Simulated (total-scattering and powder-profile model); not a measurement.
# How far must one measure? G(r) of LiFeSiO₄ and the range of Q

LiFeSiO₄ (space group R3, No. 146); a = 13.935 Å and c = 9.320 Å (computed by DFT). G(r) was computed from the structure for neutrons, with the data cut at Q = 8 and 25 Å⁻¹.

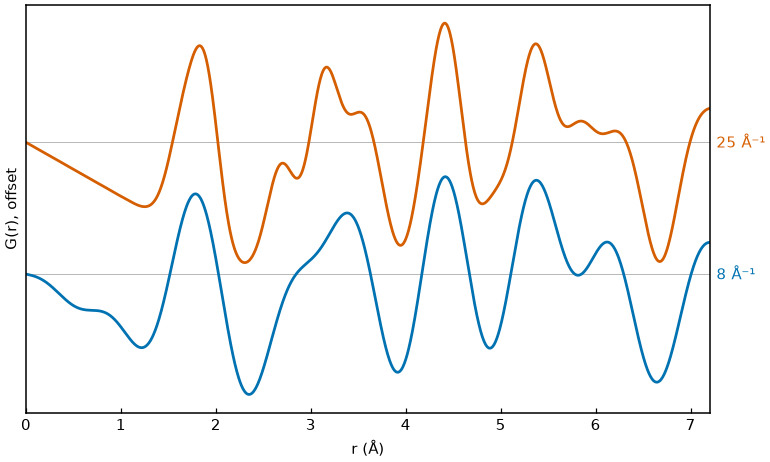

Two distances can be told apart only if they differ by about π/Q_max, which is 0.39 Å at 8 Å⁻¹ and 0.13 Å at 25 Å⁻¹. Thermal motion sets another limit: the pairs at the first distance alone give a peak about 0.36 Å wide, however far the data go. The cut also leaves ripples around every peak, with a period of about 2π/Q_max, 0.79 Å in the lowest curve. They are no distances, though they look like small peaks. The run says nothing on whether this crystal structure is the stable one.
